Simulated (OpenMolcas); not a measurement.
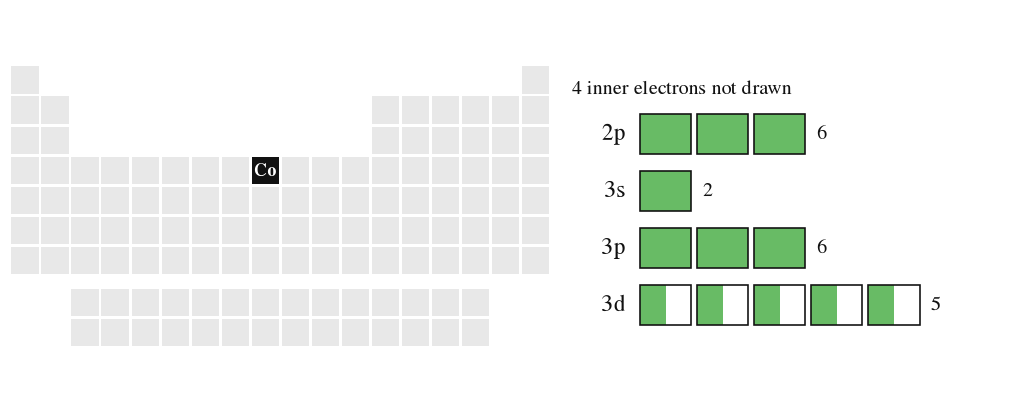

**Figure 1.** Left, the place of cobalt in the periodic table; right, the outer shells of the leading configuration of the lowest level: a box for each of the 2l + 1 orbitals, shaded by the share of the shell that is filled, with the electron count at the right.

**Run report: Co⁴⁺, multiconfigurational calculation (part 1 of 2)**

- system: Co⁴⁺, among 4 point charges of −2.5 e at 1.65 Å, tetrahedron (Td), whose field is part of the energies.
- method: state-averaged CASSCF, active space 5 electrons in the shell 3d, basis ANO-RCC-VDZP, DKH2 scalar Hamiltonian, spin-orbit coupling by RASSI with atomic mean-field integrals (OpenMolcas)

## Summary

```
                                 quantity                      value
                                  outcome                  converged
      energy of the lowest spin-free term        −1400.87375 hartree
    energy of the lowest spin-orbit level        −1400.87398 hartree
largest spread among components of a term                   0.0 cm⁻¹
                                 hardware  1 CPU thread, shared host
                                wall time                       25 s
```

## Notes

Without dynamic correlation the splittings between terms come out too large, often by 20 to 50 %. Caveats: point charges lack covalency, field too small at true ligand charges.

## Input file
```
&GATEWAY
Coord
1

Co 0.0 0.0 0.0
Basis=ANO-RCC-VDZP
Group=NoSym
NoMove
AngMom=0.0 0.0 0.0
AMFI
XField
4 Angstrom 0
0.952628 0.952628 0.952628 -2.500000
0.952628 -0.952628 -0.952628 -2.500000
-0.952628 0.952628 -0.952628 -2.500000
-0.952628 -0.952628 0.952628 -2.500000
&SEWARD
&RASSCF
FileOrb=start.orb
Symmetry=1
Spin=6
nActEl=5 0 0
Inactive=9
Ras2=5
CIRoot=1 1 1
SDav=1
CIMx=300
Iter=120 100
PrWF=0.3
OrbListing=Nothing
MaxOrb=0
>>> COPY $Project.JobIph JOB001
&RASSCF
FileOrb=start.orb
Symmetry=1
Spin=4
nActEl=5 0 0
Inactive=9
Ras2=5
CIRoot=24 24 1
SDav=24
CIMx=300
Iter=120 100
PrWF=0.3
OrbListing=Nothing
MaxOrb=0
>>> COPY $Project.JobIph JOB002
&RASSCF
FileOrb=start.orb
Symmetry=1
Spin=2
nActEl=5 0 0
Inactive=9
Ras2=5
CIRoot=75 75 1
SDav=75
CIMx=300
Iter=120 100
PrWF=0.3
OrbListing=Nothing
MaxOrb=0
>>> COPY $Project.JobIph JOB003
&RASSI
NrOfJobIphs=3 1 24 75
1
1 2 3 4 5 6 7 8 9 10 11 12 13 14 15 16 17 18 19 20 21 22 23 24
1 2 3 4 5 6 7 8 9 10 11 12 13 14 15 16 17 18 19 20 21 22 23 24 25 26 27
28 29 30 31 32 33 34 35 36 37 38 39 40 41 42 43 44 45 46 47 48 49 50 51
52 53 54 55 56 57 58 59 60 61 62 63 64 65 66 67 68 69 70 71 72 73 74 75
IphNames
JOB001
JOB002
JOB003
EJob
SpinOrbit
DIPRint=1.0
SOCoupling=1000.0
Subsets=2
Property=9
'ANGMOM' 1 'ANGMOM' 2 'ANGMOM' 3 'MLTPL  1' 1 'MLTPL  1' 2 'MLTPL  1' 3
'AMFI' 1 'AMFI' 2 'AMFI' 3
SOProperty=3
'ANGMOM' 1 'ANGMOM' 2 'ANGMOM' 3
```

The file start.orb holds starting orbitals from an earlier step. A driver script formed the levels outside the program, from RASSI's spin-orbit matrix and the active-space energies, averaged over the components of each term or state.

Command:
```bash
OMP_NUM_THREADS=1 MOLCAS_MEM=1689 MOLCAS_PROJECT=a pymolcas a.inp > a.log  # once for each step of the input, in one work folder
```

## The program's output (extracts)
```
--- SEWARD ---
Basis set label: CO.ANO-RCC...5S4P2D1F.

      Electronic valence basis set:
      ------------------
      Associated Effective Charge  27.000000 au
      Associated Actual Charge     27.000000 au
      Nuclear Model: Point charge

      Shell  nPrim  nBasis  Cartesian Spherical Contaminant
         s      21       5        X
         p      15       4        X
         d      10       2                 X
         f       6       1                 X
                  Relativistic Douglas-Kroll-Hess integrals:
                    - DKH order of Hamiltonian: 2
                    - DKH order of Properties : 0
                  Atomic mean-field integrals
--- RASSCF ---
Wave function specifications:
      -----------------------------

      Number of closed shell electrons          18
      Number of electrons in active shells       5
      Max number of holes in RAS1 space          0
      Max nr of electrons in RAS3 space          0
      Number of inactive orbitals                9
      Number of active orbitals                  5
      Number of secondary orbitals              20
      Spin quantum number                      2.5
      State symmetry                             1
Orbital specifications:
      -----------------------

      Symmetry species                           1
                                                 a
      Frozen orbitals                            0
      Inactive orbitals                          9
      Active orbitals                            5
      RAS1 orbitals                              0
      RAS2 orbitals                              5
      RAS3 orbitals                              0
      Secondary orbitals                        20
      Deleted orbitals                           0
      Number of basis functions                 34
      Number of CSFs                             1
      Number of root(s) required                 1
      Iter CI   SX   CI       RASSCF       Energy    max ROT     max BLB   max BLB  Level Ln srch  Step   QN
          iter iter root      energy       change     param      element    value   shift minimum  type update
 Nr of preliminary CI iterations:   1
      Total energies have been shifted. Add                -1000.00 au
        1   1    7    1  -400.12263069    0.00E+00  -2.24E-01*   7  20 1 -7.20E-01*  0.00   0.00    SX    NO
        2   1    7    1  -400.84214289   -7.20E-01* -2.62E-02    9  22 1  3.23E-01*  0.44   0.00    SX    NO
        3   1    7    1  -400.87141528   -2.93E-02* -1.60E-02   10  23 1  3.32E-02*  0.33   0.00    SX    NO
        4   1    6    1  -400.87348943   -2.07E-03* -3.84E-03    9  22 1  2.43E-02*  0.37   0.00    SX    NO
        5   1    6    1  -400.87371852   -2.29E-04*  1.23E-03    9  22 1 -5.83E-03*  0.36   0.76    QN   YES
        6   1    5    1  -400.87374724   -2.87E-05*  1.13E-04    9  10 1  3.50E-04*  0.36   1.03    QN   YES
        7   1    4    1  -400.87374750   -2.61E-07*  6.12E-05    9  10 1  1.32E-04*  0.36   1.39    QN   YES
        8   1    4    1  -400.87374753   -3.00E-08* -5.34E-06    9  22 1 -1.38E-05   0.36   1.05    QN   YES
        9   1    3    1  -400.87374753   -4.75E-10  -1.19E-06    8  21 1 -4.46E-06   0.36   1.25    QN   YES
      Convergence after  9 iterations
       10   1    3    1  -400.87374753   -2.59E-11  -1.19E-06    7  17 1  1.23E-07   0.36   1.25    QN   YES
      Natural orbitals and occupation numbers for root  1
      sym 1:   1.000000   1.000000   1.000000   1.000000   1.000000
::    RASSCF root number  1 Total energy:  -1400.87374753
--- RASSCF ---
Wave function specifications:
      -----------------------------

      Number of closed shell electrons          18
      Number of electrons in active shells       5
      Max number of holes in RAS1 space          0
      Max nr of electrons in RAS3 space          0
      Number of inactive orbitals                9
      Number of active orbitals                  5
      Number of secondary orbitals              20
      Spin quantum number                      1.5
      State symmetry                             1
Orbital specifications:
      -----------------------

      Symmetry species                           1
                                                 a
      Frozen orbitals                            0
      Inactive orbitals                          9
      Active orbitals                            5
      RAS1 orbitals                              0
      RAS2 orbitals                              5
      RAS3 orbitals                              0
      Secondary orbitals                        20
      Deleted orbitals                           0
      Number of basis functions                 34
      Number of CSFs                            24
      Number of root(s) required                24
      Iter CI   SX   CI       RASSCF       Energy    max ROT     max BLB   max BLB  Level Ln srch  Step   QN
          iter iter root      energy       change     param      element    value   shift minimum  type update
 Nr of preliminary CI iterations:   1
      Total energies have been shifted. Add                -1000.00 au
        1   1    6    0  -400.62907471    0.00E+00   1.25E-02   14  27 1 -2.53E-02*  0.36   0.00    SX    NO
        2   1    6    0  -400.63043861   -1.36E-03* -1.84E-03    7  20 1 -1.86E-02*  0.33   0.00    SX    NO
        3   1    6    0  -400.63054321   -1.05E-04*  1.15E-03    7  20 1  2.91E-03*  0.34   0.00    SX    NO
        4   1    6    0  -400.63055401   -1.08E-05* -3.08E-04    7  20 1 -1.74E-03*  0.34   0.00    SX    NO
        5   1    5    0  -400.63055526   -1.25E-06*  9.50E-05    7  20 1  4.76E-04*  0.34   0.75    QN   YES
        6   1    4    0  -400.63055544   -1.74E-07* -3.90E-06    7  20 1 -1.57E-05   0.34   1.01    QN   YES
        7   1    3    0  -400.63055544   -5.01E-10  -1.44E-06    7  20 1 -3.92E-06   0.34   1.28    QN   YES
      Convergence after  7 iterations
        8   1    3    0  -400.63055544   -2.84E-11  -1.44E-06    7  11 1 -2.77E-07   0.34   1.28    QN   YES
      Natural orbitals and occupation numbers for root  1
      sym 1:   0.539751   0.907520   1.468636   0.986569   1.097524
      Natural orbitals and occupation numbers for root  2
      sym 1:   0.997748   0.797785   1.366973   0.637349   1.200144
      Natural orbitals and occupation numbers for root  3
      sym 1:   0.987517   0.551778   1.109176   0.894295   1.457235
::    RASSCF root number  1 Total energy:  -1400.68533802
::    RASSCF root number  2 Total energy:  -1400.68533802
::    RASSCF root number  3 Total energy:  -1400.68533802
::    RASSCF root number  4 Total energy:  -1400.68201060
::    RASSCF root number  5 Total energy:  -1400.68201060
::    RASSCF root number  6 Total energy:  -1400.68201060
::    RASSCF root number  7 Total energy:  -1400.68189148
::    RASSCF root number  8 Total energy:  -1400.68164950
::    RASSCF root number  9 Total energy:  -1400.68164950
::    RASSCF root number 10 Total energy:  -1400.64837765
::    RASSCF root number 11 Total energy:  -1400.64837765
::    RASSCF root number 12 Total energy:  -1400.64837765
::    RASSCF root number 13 Total energy:  -1400.63613096
::    RASSCF root number 14 Total energy:  -1400.63613096
::    RASSCF root number 15 Total energy:  -1400.63613096
::    RASSCF root number 16 Total energy:  -1400.63537499
::    RASSCF root number 17 Total energy:  -1400.63537499
::    RASSCF root number 18 Total energy:  -1400.55409499
::    RASSCF root number 19 Total energy:  -1400.55135503
::    RASSCF root number 20 Total energy:  -1400.55135503
::    RASSCF root number 21 Total energy:  -1400.55135503
::    RASSCF root number 22 Total energy:  -1400.55121941
::    RASSCF root number 23 Total energy:  -1400.55121941
::    RASSCF root number 24 Total energy:  -1400.55121941
--- RASSCF ---
Wave function specifications:
      -----------------------------

      Number of closed shell electrons          18
      Number of electrons in active shells       5
      Max number of holes in RAS1 space          0
      Max nr of electrons in RAS3 space          0
      Number of inactive orbitals                9
      Number of active orbitals                  5
      Number of secondary orbitals              20
      Spin quantum number                      0.5
      State symmetry                             1
Orbital specifications:
      -----------------------

      Symmetry species                           1
                                                 a
      Frozen orbitals                            0
      Inactive orbitals                          9
      Active orbitals                            5
      RAS1 orbitals                              0
      RAS2 orbitals                              5
      RAS3 orbitals                              0
      Secondary orbitals                        20
      Deleted orbitals                           0
      Number of basis functions                 34
      Number of CSFs                            75
      Number of root(s) required                75
      Iter CI   SX   CI       RASSCF       Energy    max ROT     max BLB   max BLB  Level Ln srch  Step   QN
          iter iter root      energy       change     param      element    value   shift minimum  type update
 Nr of preliminary CI iterations:   1
      Total energies have been shifted. Add                -1000.00 au
        1   1    6    0  -400.48553577    0.00E+00  -6.27E-03   12  25 1 -1.27E-02*  0.34   0.00    SX    NO
        2   1    6    0  -400.48603483   -4.99E-04*  9.97E-04    9  21 1 -1.15E-02*  0.32   0.00    SX    NO
        3   1    6    0  -400.48607486   -4.00E-05* -6.04E-04    9  21 1  1.90E-03*  0.33   0.00    SX    NO
        4   1    5    0  -400.48607918   -4.32E-06*  1.70E-04    9  21 1 -1.12E-03*  0.33   0.00    SX    NO
        5   1    5    0  -400.48607970   -5.23E-07*  5.18E-05    9  21 1  3.20E-04*  0.33   0.74    QN   YES
        6   1    4    0  -400.48607978   -7.64E-08*  1.71E-06    9  21 1 -1.04E-05   0.33   1.01    QN   YES
        7   1    3    0  -400.48607978   -1.42E-10   4.59E-07    9  21 1 -2.48E-06   0.33   1.28    QN   YES
      Convergence after  7 iterations
        8   1    3    0  -400.48607978   -3.41E-12   4.59E-07    9  26 1  6.64E-08   0.33   1.28    QN   YES
      Natural orbitals and occupation numbers for root  1
      sym 1:   0.952958   0.659964   1.399817   0.654581   1.332680
      Natural orbitals and occupation numbers for root  2
      sym 1:   0.637801   0.628533   1.389606   0.982912   1.361147
      Natural orbitals and occupation numbers for root  3
      sym 1:   0.647899   0.973259   1.354573   0.633171   1.391099
::    RASSCF root number  1 Total energy:  -1400.60447782
::    RASSCF root number  2 Total energy:  -1400.60447782
::    RASSCF root number  3 Total energy:  -1400.60447782
::    RASSCF root number  4 Total energy:  -1400.60253465
::    RASSCF root number  5 Total energy:  -1400.60253465
::    RASSCF root number  6 Total energy:  -1400.60253465
::    RASSCF root number  7 Total energy:  -1400.60252748
::    RASSCF root number  8 Total energy:  -1400.60105075
::    RASSCF root number  9 Total energy:  -1400.60105075
::    RASSCF root number 10 Total energy:  -1400.60105075
::    RASSCF root number 11 Total energy:  -1400.60051568
::    RASSCF root number 12 Total energy:  -1400.60034618
::    RASSCF root number 13 Total energy:  -1400.60034618
::    RASSCF root number 14 Total energy:  -1400.57169392
::    RASSCF root number 15 Total energy:  -1400.57169392
::    RASSCF root number 16 Total energy:  -1400.57169392
::    RASSCF root number 17 Total energy:  -1400.56440809
::    RASSCF root number 18 Total energy:  -1400.56440809
::    RASSCF root number 19 Total energy:  -1400.55792593
::    RASSCF root number 20 Total energy:  -1400.55792593
::    RASSCF root number 21 Total energy:  -1400.55792593
::    RASSCF root number 22 Total energy:  -1400.55541116
::    RASSCF root number 23 Total energy:  -1400.55237930
::    RASSCF root number 24 Total energy:  -1400.55237930
::    RASSCF root number 25 Total energy:  -1400.55237930
::    RASSCF root number 26 Total energy:  -1400.53876479
::    RASSCF root number 27 Total energy:  -1400.53876479
::    RASSCF root number 28 Total energy:  -1400.53876479
::    RASSCF root number 29 Total energy:  -1400.53725039
::    RASSCF root number 30 Total energy:  -1400.53725039
```

(Continued in part 2.)
